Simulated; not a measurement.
## Run report: Ti₄H, single-point calculation (part 1 of 3)

The run: single-point calculation of Ti₄H (slab, 5 atoms in the cell). Method and program: DFT PBE, scalar-relativistic, plane waves, PAW, PAW set soft_1, spin-polarised.

The structure derives from an entry of the Crystallography Open Database. Figures and captions count atoms from 1; the log counts them from 0 in places.

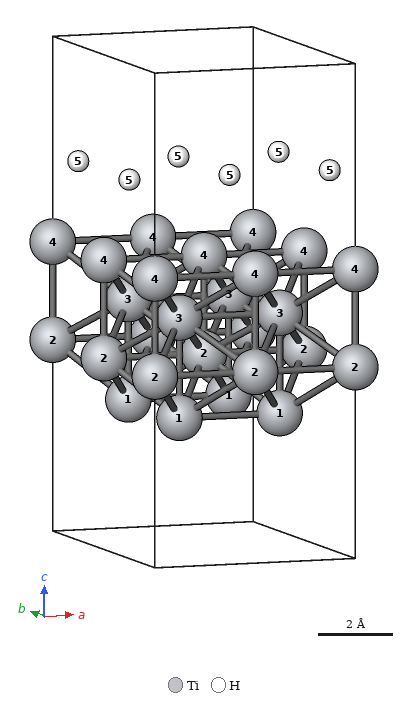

Fig. 1: The input geometry (ball-and-stick view of the 2 × 2 repeat of the cell, with the vacuum cut short, seen slightly off an axis; atoms are numbered from 1 in the order of the input). An atom can appear more than once, as a periodic image.

### Input
```yaml
crystal:
  lattice:
    - [2.9075446931, 0.0, 0.0]
    - [0.0, 4.1118891382, 0.0]
    - [0.0, 0.0, 21.1535692527]
  atoms:
    - { symbol: Ti, position: [0.5, 0.5, 0.1890933843] }
    - { symbol: Ti, position: [0.0, 0.0, 0.2578180675] }
    - { symbol: Ti, position: [0.5, 0.5, 0.3195590767] }
    - { symbol: Ti, position: [0.0, 0.0, 0.385446501] }
    - { symbol: H, position: [0.0, 0.5, 0.5022116658], spin: 1.0 }
basis:
  ecutwfc: 420
kpoints:
  mp_grid: { grid: [9, 7, 1] }
hamiltonian:
  xc: pbe
  pseudopotentials: { kind: paw, paw: { folder: soft_1 } }
scf:
  occupations: { method: gaussian, width: 0.1 }
output:
  forces: true
  eigenvalues: true
  populations: true
magnetization:
  spin_polarized: true
efield:
  axis: 3
  dipole_correction: true
  ramp_width: 0.04
```

Hardware: 1 thread of Arm Neoverse V1, 24 GiB of memory available, shared host.

Launched with:
```bash
dft run input.yaml --threads 1 --pin off --max-ram 3072MiB --backend cpu --events-out ev --progress --plain --runs-dir out
```

### Output
```
Engine: dft, aarch64-unknown-linux-gnu
Pseudopotentials: kind: paw
Pseudopotential: Ti, paw, valence charge 12, recommended cutoff 420 eV (normal), [file]
Pseudopotential: H, paw, valence charge 1, recommended cutoff 420 eV (normal), [file]
Functional definition: PBE
  parameter kappa = 0.804
  parameter beta = 0.06672455060314922
  exchange = pbe_x(kappa = kappa, mu = beta*pi^2/3)
  correlation = pbe_c(beta = beta)
Crystal: 5 atoms, lattice volume = 252.902 Å³
Basis set: ecut = 420 eV, 4923 PW (Γ), exchange–correlation on 40×60×288 points (8 copies of the dense FFT grid, shifted against one another)
Bands: 30, of which v1, the nominal top of the filled ones, is band 25 counted from 1 (24 counted from 0)
Symmetry: 4 space group operations
k-points: 20 of 63
Non-local potential: Ti, projectors of the file, l = 0: 3, l = 1: 2, l = 2: 3, l = 3: 1
Non-local potential: H, projectors of the file, l = 0: 2, l = 1: 1
PAW form: soft (Blöchl's): semilocal exchange-correlation on the pseudo side does not see the compensation charge
PAW one-centre angular grid: Ti, 590 points (default); XC on 64 Gauss nodes
PAW one-centre angular grid: H, 110 points (default); XC on 64 Gauss nodes
Starting moments: Σ|m| = 1 μB on 1 of 5 sites
Initial wavefunctions: pseudopotential atomic-orbital guess
Functional: x = pbe(κ = 0.804, μ = 0.2195149727645171), c = pbe(β = 0.06672455060314922)
```

Timing: the PBE single point behind this (5 atoms in its input) took 91 s of wall time on one thread of Arm Neoverse V1. The machine was shared with other jobs. The program was a development build.
